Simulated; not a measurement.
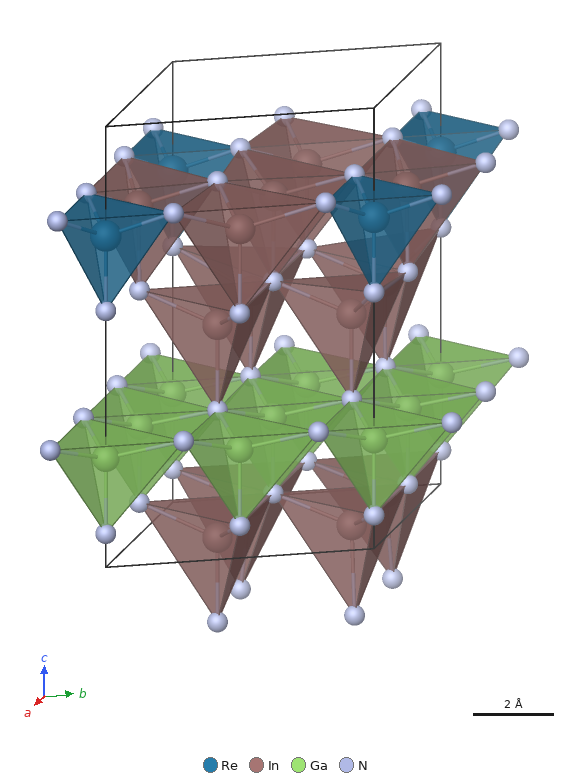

The structure (polyhedral view of the cell of the calculation, seen slightly off an axis; polyhedra are completed across the faces of the cell).

**In11Ga4ReN16: single-point calculation (part 1 of 2)**

- system: In11Ga4ReN16 (defect cell, 32 atoms in the cell)
- method: DFT PBE, scalar-relativistic, plane waves, PAW, spin-polarised

The structure derives from a Materials Project entry.

**Input**
```yaml
crystal:
  lattice:
    - [6.98576, 0.0, 0.0]
    - [-3.49288, 6.049846, 0.0]
    - [0.0, 0.0, 11.354861]
  atoms:
    - { symbol: Re, position: [-8.15676e-05, 0.0001055861, 0.7520950017], spin: 0.04 }
    - { symbol: In, position: [0.0037966726, 0.5020433644, 0.7470107535] }
    - { symbol: In, position: [0.4979744405, -0.0037803003, 0.7470096622] }
    - { symbol: In, position: [0.4979810575, 0.5020391435, 0.747007449] }
    - { symbol: In, position: [0.1661240668, 0.3325287444, 0.0115977999] }
    - { symbol: In, position: [0.1661231552, 0.8339104458, 0.0115991006] }
    - { symbol: In, position: [0.666588907, 0.3334506216, 0.0042439065] }
    - { symbol: In, position: [0.6675080965, 0.8339119914, 0.0115962335] }
    - { symbol: In, position: [0.1675804679, 0.3354368493, 0.4903638457] }
    - { symbol: In, position: [0.1675838362, 0.8324527716, 0.490365602] }
    - { symbol: In, position: [0.666586253, 0.333446736, 0.4870113373] }
    - { symbol: In, position: [0.6645924736, 0.832452091, 0.4903644683] }
    - { symbol: Ga, position: [-7.87847e-05, 0.0001225846, 0.2476956316] }
    - { symbol: Ga, position: [-0.002331244, 0.4989973663, 0.2470927066] }
    - { symbol: Ga, position: [0.5010558913, 0.0023796252, 0.2470888147] }
    - { symbol: Ga, position: [0.5010565247, 0.4989993753, 0.2470897488] }
    - { symbol: "N", position: [-7.84038e-05, 0.0001183994, 0.0764873274] }
    - { symbol: "N", position: [-0.0007356576, 0.4997907234, 0.0736539285] }
    - { symbol: "N", position: [0.5002468886, 0.0007730899, 0.0736491974] }
    - { symbol: "N", position: [0.5002498206, 0.499789296, 0.0736489501] }
    - { symbol: "N", position: [-8.35105e-05, 0.0001100222, 0.5821041976] }
    - { symbol: "N", position: [-0.0014596593, 0.4994253607, 0.5553169423] }
    - { symbol: "N", position: [0.500608664, 0.0014951051, 0.5553190966] }
    - { symbol: "N", position: [0.5006089342, 0.4994237837, 0.5553151766] }
    - { symbol: "N", position: [0.1656870611, 0.331652733, 0.2967207979] }
    - { symbol: "N", position: [0.1656874181, 0.8343620925, 0.2967236264] }
    - { symbol: "N", position: [0.6665905777, 0.3334541664, 0.2933133109] }
    - { symbol: "N", position: [0.6684008343, 0.8343641475, 0.2967212807] }
    - { symbol: "N", position: [0.144252174, 0.2887714249, 0.8125473174] }
    - { symbol: "N", position: [0.1442440784, 0.8557688489, 0.812551503] }
    - { symbol: "N", position: [0.6665822742, 0.333431451, 0.8127650688], spin: 0.01 }
    - { symbol: "N", position: [0.7112550436, 0.8557683233, 0.8125520974] }
magnetization:
  spin_polarized: true
basis:
  ecutwfc: 420
  fft_grid_basis: typed
kpoints:
  mp_grid: { grid: [3, 3, 1] }
hamiltonian:
  xc: pbe
  pseudopotentials: { kind: paw }
scf:
  occupations: { method: gaussian, width: 0.05 }
  n_extra_bands: 12
output:
  forces: true
  stress: false
  eigenvalues: true
  bader: false
  write_density: false
  volumetric_format: npy
  populations: true
  band_densities:
    - { e_range: [-0.25, 0.25] }
    - { e_range: [-1.2, 0.0] }
    - { e_range: [0.0, 1.2] }
  dos:
    e_range: [-30, 8]
    de: 0.02
    method: { smearing: { sigma: 0.03, scheme: gaussian } }
    projected: { site_lists: { Ga: [Ga], In: [In], "N": ["N"], Re: [Re] } }
checkpoint:
  read: start.run
  write: ck
  compress: false
  write_wavefunctions: false
  write_every: 100000
```

Launched with:
```bash
dft run input.yaml --threads 4 --pin off --max-ram 10240MiB --backend cpu --events-out ev --progress --plain --runs-dir out
```

**What the program printed**
```
Warning: the atoms were moved onto the symmetric positions of the space group found under crystal.symmetry.tolerance 1.0e-5 (fractional; no operation is sought that the atoms, as they stand in a round, miss by more than twice it, and no atom is moved by as much as it), and the run uses the moved positions. Before a round's move an operation carried an atom to 8.51e-5 Å from where it should land, the largest such distance. Atom 1 (counting from 0) moved farthest, by 4.25e-5 Å; the longest move in fractions of the cell, of whichever atom, is 0.67 of the tolerance, in 1 round. To run the atoms as typed, lower crystal.symmetry.tolerance until the operations that they miss are no longer found, or set crystal.symmetry.detect: false (a key that needs symmetry detection or time reversal refuses this as the deck is read). The positions used, in the order of the run's atom list: position: [-8.411938593750766e-5, 0.0001055861, 0.7520950017]; position: [0.0037904668640624467, 0.50204125395, 0.74700910125]; position: [0.49797293741406246, -0.0037803003, 0.7470096622]; position: [0.49797696221406246, 0.50204125395, 0.74700910125]; position: [0.16612745976406254, 0.3325287444, 0.0115977999]; position: [0.16612661261406247, 0.8339112186, 0.01159766705]; position: [0.6665883983640625, 0.3334506216, 0.0042439065]; position: [0.6675107811140625, 0.8339112186, 0.01159766705]; position: [0.1675815122140625, 0.3354368493, 0.4903638457]; position: [0.1675848143640625, 0.8324524312999999, 0.49036503515]; position: [0.6665864555640625, 0.333446736, 0.4870113373]; position: [0.6645937920640624, 0.8324524312999999, 0.49036503515]; position: [-7.562013593748974e-5, 0.0001225846, 0.2476956316]; position: [-0.00233110913593748, 0.4989983708, 0.2470912277]; position: [0.5010529001640625, 0.0023796252, 0.2470888147]; position: [0.5010556550640625, 0.4989983708, 0.2470912277]; position: [-7.771273593747843e-5, 0.0001183994, 0.0764873274]; position: [-0.0007350035359374867, 0.4997900097, 0.0736514393]; position: [0.5002496325140625, 0.0007730899, 0.0736491974]; position: [0.5002511883640625, 0.4997900097, 0.0736514393]; position: [-8.190133593750926e-5, 0.0001100222, 0.5821041976]; position: [-0.0014593173359374973, 0.4994245722, 0.55531605945]; position: [0.5006106401140625, 0.0014951051, 0.5553190966]; position: [0.5006100646640624, 0.4994245722, 0.55531605945]; position: [0.1656894540640625, 0.331652733, 0.2967207979]; position: [0.1656884532140625, 0.83436312, 0.29672245355]; position: [0.6665901707640625, 0.3334541664, 0.2933133109]; position: [0.6684008419140625, 0.83436312, 0.29672245355]; position: [0.14424880001406248, 0.2887714249, 0.8125473174]; position: [0.14424176661406246, 0.8557685861, 0.8125518002000001]; position: [0.6665788130640625, 0.333431451, 0.8127650688]; position: [0.7112529946140626, 0.8557685861, 0.8125518002000001];
Warning: the band count 157 (scf.n_extra_bands) hosts the net moment |M| = 0.0500 μB (N_el = 290) but caps the reachable moment at 2·n_bands − N_el = 24.0000 μB, below the 178 bands that the automatic rule leaves for it — a moment growing past the seed, or the majority channel's smearing tail, pins there with fewer empty majority states than that count leaves; raise or omit scf.n_extra_bands unless the cap is intended
Warning: checkpoint.read: spin seed differs: saved ed49ee6aa756…, current bdd5cd79f427…; the loaded state replaces the seed-built initial guess (but the starting_ns of a DFT+U solve that opens without the state's occupation matrices), so the run may converge into the producing seed's basin, or, where the symmetry group that follows from this deck's starting moments and starting_ns does not hold the saved magnetisation, lose that magnetisation at its first build. Where atoms have moved since the state was saved, this difference can also decide whether moments are moved with them. A self-consistent run of this deck without the state starts from its starting moments and, under a DFT+U term, its starting_ns
scf.n_extra_bands = 12 over 145 filled bands (N_el = 290.0): the run solves 157 bands
Engine: dft, aarch64-unknown-linux-gnu
Pseudopotentials: kind: paw
Pseudopotential: Re, paw, valence charge 15, recommended cutoff 420 eV (normal), Re.paw
Pseudopotential: In, paw, valence charge 13, recommended cutoff 420 eV (normal), In.paw
Pseudopotential: Ga, paw, valence charge 13, recommended cutoff 420 eV (normal), Ga.paw
Pseudopotential: N, paw, valence charge 5, recommended cutoff 420 eV (normal), N.paw
Functional definition: PBE
  parameter kappa = 0.804
  parameter beta = 0.06672455060314922
  exchange = pbe_x(kappa = kappa, mu = beta*pi^2/3)
  correlation = pbe_c(beta = beta)
Crystal: 32 atoms, lattice volume = 479.888 Å³
Basis set: ecut = 420 eV, 9415 PW (Γ), exchange–correlation on 96×96×160 points (8 copies of the dense FFT grid, shifted against one another)
Bands: 157, of which v1, the nominal top of the filled ones, is band 145 counted from 1 (144 counted from 0)
Symmetry: 2 space group operations
Space group: Cm (ITA 8), of the structure as read, at distance tolerance 7.8e-5 Å
Magnetic group: BNS 8.32 (UNI 39), of the structure as read, at distance tolerance 7.8e-5 Å
k-points: 4 of 9 (time reversal used)
Non-local potential: Re, projectors of the file, l = 0: 3, l = 1: 2, l = 2: 2, l = 3: 1
Non-local potential: In, projectors of the file, l = 0: 2, l = 1: 2, l = 2: 2, l = 3: 2
Non-local potential: Ga, projectors of the file, l = 0: 2, l = 1: 2, l = 2: 3, l = 3: 1
Non-local potential: N, projectors of the file, l = 0: 2, l = 1: 2, l = 2: 1
PAW form: soft (Blöchl's): semilocal exchange-correlation on the pseudo side does not see the compensation charge
PAW one-centre angular grid: Re, 590 points (default); XC on 64 Gauss nodes
PAW one-centre angular grid: In, 590 points (default); XC on 64 Gauss nodes
PAW one-centre angular grid: Ga, 590 points (default); XC on 64 Gauss nodes
PAW one-centre angular grid: N, 110 points (default); XC on 64 Gauss nodes
Initial density: read from a saved state, or passed on in memory by an earlier SCF of this step, an earlier step, the calling program or the single point that the run made first
Stability of the state it starts from, as read at its close in the collinear treatment: not read negative (Ritz values of 1 − χ₀K, real part plus size of imaginary part, from 0.29 to 0.47, by its mixing steps under the symmetry group of the SCF that read it); its run was given moments
Starting moments: Σ|m| = 0.05 μB on 2 of 32 sites; this step starts from the density that it was given
Initial wavefunctions: pseudopotential atomic-orbital guess
Functional: x = pbe(κ = 0.804, μ = 0.2195149727645171), c = pbe(β = 0.06672455060314922)
iter 1 solved again at ethr=7.06e-8 eV; its pass at ethr=3.10e-3 eV (dr2=2.05e-4 eV) is discarded
SCF iter   1: F=—  HF=-93717.976703 eV  |F-HF|=—  |Δ(HF+E_count)|=         —  Δρ=6.12e-7 (↑6.12e-7 ↓5.24e-7)  dr2=1.03e-8  dr2_m=1.57e-10  M=0.132 μB ∫|m|=0.148 μB  β_m=0.30  ethr=7.06e-8  ⟨swp⟩=3.0  Hψ=8701  notcnv=0
eigensolver tolerance schedule: the retry pair's looser diagonalisation over-reported the residual by 19807.88 of it (diagonalisation noise at 0.82 of the residual, at the tolerance the schedule requests for it); recorded, not acted on — ethr = c·dr2/N_el stays at c = 1.0e-1
preconditioner: auto → Kerker (q_TF=auto, 2.509 Å⁻¹)  [metal: Δε(μ)=0.046 eV  Ē_g=12.876 eV  σ=0.050 eV  W_gap=0.48  n_scr=134 (ndim 8)  ℏωp=28.5 eV  f_vac=0.009  D(μ)=5.49/eV (n_scr^D=22)]
spin=Collinear: Kerker preconditioning applied to the charge; magnetization (m = ρ↑ − ρ↓) channel mixes plain (no charge-response kernel on spin).
SCF iter   2: F=—  HF=-93717.976762 eV  |F-HF|=—  |Δ(HF+E_count)|=   5.88e-5  Δρ=3.82e-7 (↑3.82e-7 ↓3.45e-7)  dr2=4.71e-9  dr2_m=1.53e-10  M=0.132 μB ∫|m|=0.148 μB  β_m=0.39  ethr=3.57e-12  ⟨swp⟩=7.0  Hψ=5827  notcnv=0
SCF iter   3: F=-93717.976762 eV  HF=-93717.976762 eV  |F-HF|=1.46e-9  |Δ(HF+E_count)|=  8.73e-11  Δρ=2.50e-7 (↑2.50e-7 ↓2.24e-7)  dr2=2.57e-9  dr2_m=1.39e-10  M=0.132 μB ∫|m|=0.148 μB  ethr=1.62e-12  ⟨swp⟩=1.0  Hψ=2868  notcnv=0
SCF 1 converged in 3 iterations: F = -93717.976762 eV  dr2 = 2.57e-9
  greatest PAW one-centre occupation: 1.000 electrons in one spin orbital (limit 2), on the Re atom at site 0 (counted from 0), in its partial waves of l = 0
NSCF: frozen V_eff on 4 k-points
SCF converged after 3 iterations
Magnetization: 0.1323 μB (145.0662 up, 144.9338 down)
Absolute magnetization: 0.1479 μB (∫|ρ↑−ρ↓|, with the PAW one-centre terms)
Spin contamination: 0.0003 ħ² per cell (⟨S²⟩ above its minimum at these occupations)
Per-site moments (μB) at R_I (Å): [(0.04048296489930416, 0.7740328691143732), (0.0016312961601943727, 0.8961230201905179), (0.001632519058401998, 0.8961223823467551), (0.0016312961601943627, 0.8961230201905181), (0.00043215673751633934, 0.883031736350614), (0.00043191342190149044, 0.8830260393229837), (-7.49070254663674e-5, 0.8915949762226766), (0.0004319134219014973, 0.8830260393229837), (0.00034057140048424545, 0.8850558186281253), (0.00034022186007070897, 0.8850524020136347), (3.5835820180779194e-5, 0.888043376800019), (0.0003402218600705976, 0.8850524020136347), (2.4298101764847367e-6, 0.801919179765661), (5.496039683940022e-5, 0.8123809494938332), (5.4934269007233935e-5, 0.8123802759168152), (5.4960396839475786e-5, 0.8123809494938332), (0.00026851236427397274, 0.801919179765661), (9.09145420820207e-5, 0.8123809494938332), (9.085888489595628e-5, 0.8123802759168152), (9.091454208204683e-5, 0.8123809494938332), (0.004201974322729316, 0.7962165552083762), (0.0015507065163569147, 0.8850524020136347), (0.0015504291913110476, 0.8850524806050927), (0.0015507065163569542, 0.8850524020136347), (-7.268496785518419e-5, 0.8586288138674057), (-7.322147585296094e-5, 0.8586149549160679), (-0.0002387622768975837, 0.8541141008799386), (-7.322147585298237e-5, 0.8586149549160684), (0.0002819921301627115, 0.7740328691143732), (0.00028205398698608264, 0.7740336612088178), (0.008707755799119983, 0.8961223823467551), (0.0002820539869860981, 0.7740336612088173)]
Free energy (F): -93717.976762 eV
Harris-Foulkes:  -93717.976762 eV  (|F-HF|=1.46e-9)
Internal energy: -93717.969896 eV  (E = F + TS)
E sigma→0 (E₀):  -93717.973329 eV
Entropy (-TS):   -0.006867 eV (-0.215 meV/atom)
Fermi energy:    10.901070 eV
--- Per-component energies (eV) ---
  E_band       = -421.240310
  E_kinetic    = 5740.198786
  E_local      = -24040.190303  (includes V_loc(G=0)·N_el)
  E_nonlocal   = 6556.515902
  E_hartree    = 9823.646814
  E_xc         = -3989.427947
  E_vxc        = -2825.911570  (∫ρ·V_xc dr)
  E_paw        = -64396.396508  (= ΣΔE_a)
  E_vpaw       = -5499.148263  (= ΣTr[D̂ρ^β])
  E_aug_tail   = 0.001190  (compensation charges beyond the density's cutoff)
  E_ewald      = -23412.317830
  E_smearing   = -0.006867  (= −TS)
  E_closure    = 0.000000  (closes the sum)
  Σ components = -93717.976762   (vs F -93717.976762, Δ=0.00e0)
```

Cost: the run behind this (32 atoms in its input, 3 SCF iterations) took 1.7 min of wall time on 4 threads of Arm Neoverse N1, with a peak memory of 2.2 GiB. The machine was shared, and the program was a development build.
